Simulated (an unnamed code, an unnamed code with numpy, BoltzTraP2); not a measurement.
## MgO: Seebeck coefficient, 900 K against p-type doping, fitted and tested on a withheld row

System: MgO, 2 Mg and 2 O in the cell, space group P6_3mc. Cell as run: a = 3.303, b = 3.303, c = 5.022 Å, angles 90.0, 90.0, 120.0°, 4 atoms. From the study “MgO: band edges, effective masses and transport”.

Method: DFT PBEsol, scalar-relativistic, plane waves, PAW (unnamed code). Settings shared by all rows: cutoff 420 eV. Semilocal functionals usually give gaps that are too small, and light masses that are too light along with them.

Boltzmann transport in rigid bands with a constant relaxation time, without phonon drag. Mean of the diagonal.

Computed values, one withheld:

| p-type doping (cm⁻³) | Seebeck coefficient, 900 K (μV/K) |
| --- | --- |
| 1.000e17 | 1032.8 |
| 1.000e18 | 834.4 |
| 3.000e18 | 739.8 |
| 1.000e19 | 636.2 |
| 3.000e19 | 542.0 |
| 1.000e20 | 439.8 |
| 3.000e20 | 349.5 |
| 1.000e21 | ? |

Q: Choose a law, fit it, and give the withheld Seebeck coefficient, 900 K (p-type doping = 1.000e21 cm⁻³).

**Law.** For a non-degenerate semiconductor the Seebeck coefficient moves by (k/e) ln 10 = 198 μV/K for each decade of carriers, a straight line in log10 n. Only rows with |S| over 200 μV/K (a picked bound, near the onset of degeneracy) and past any maximum of |S| are used. In symbols, S = c0 + c1 log10 n, with Seebeck coefficient, 900 K in μV/K.

**Fit.** Least squares on 7 rows: the means are 18.9187 for log10 n and 653.5 for the value; the sums about the means are Sxx = 8.63634 and Sxy = -1700.53. So c1 = Sxy/Sxx = -196.904 and c0 = 653.5 − c1 × 18.9187 = 4378.67.

| p-type doping (cm⁻³) | log10 n | computed | fit | computed − fit |
| --- | --- | --- | --- | --- |
| 1.000e17 | 17 | 1032.8 | 1031.30 | 1.50 |
| 1.000e18 | 18 | 834.4 | 834.40 | 0.00 |
| 3.000e18 | 18.477 | 739.8 | 740.47 | -0.67 |
| 1.000e19 | 19 | 636.2 | 637.49 | -1.29 |
| 3.000e19 | 19.477 | 542.0 | 543.57 | -1.57 |
| 1.000e20 | 20 | 439.8 | 440.59 | -0.79 |
| 3.000e20 | 20.477 | 349.5 | 346.67 | 2.83 |

The slope is -197 μV/K a decade, 99 % of the non-degenerate 198.

**Prediction.** At p-type doping = 1.000e21 cm⁻³, log10 n = 21, so the law predicts 243.69 μV/K. The computed value is 259.8 μV/K, 16.11 above the prediction (6.6 % of it). The row lies beyond the fitted rows, so this is an extrapolation. The miss is 11 times the rms residual of the fit, 1.49.

So the prediction fails: the law follows the fitted rows but not this one.

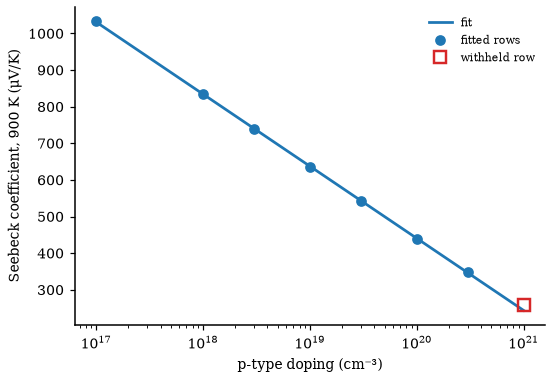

The rows, the fitted law and the withheld row.

Wall times in the study that this comes from, which may hold more runs than are used here (unnamed code, PBEsol, MgO, 4 atoms, cutoff 420 eV), all on 2 threads of Arm Neoverse V2, shared host:

| run | k-mesh | dense mesh | runs | wall time |
| --- | --- | --- | --- | --- |
| SCF | 6×6×4 | – | 1 | 0.87 s |
| cell relaxation | 9×9×6 | – | 4 | 15 to 26 s each |
| SCF, dense-mesh levels and bands, from a saved state | 9×9×6 | 24×24×12 | 1 | 21 s |
| SCF and states at listed k-points, from a saved state | 9×9×6 | – | 1 | 8.6 s |

[Hosts, paths, dates, database ids (printed as entryN), source tags and the programs' standing remarks are cut or masked in the printed files.]
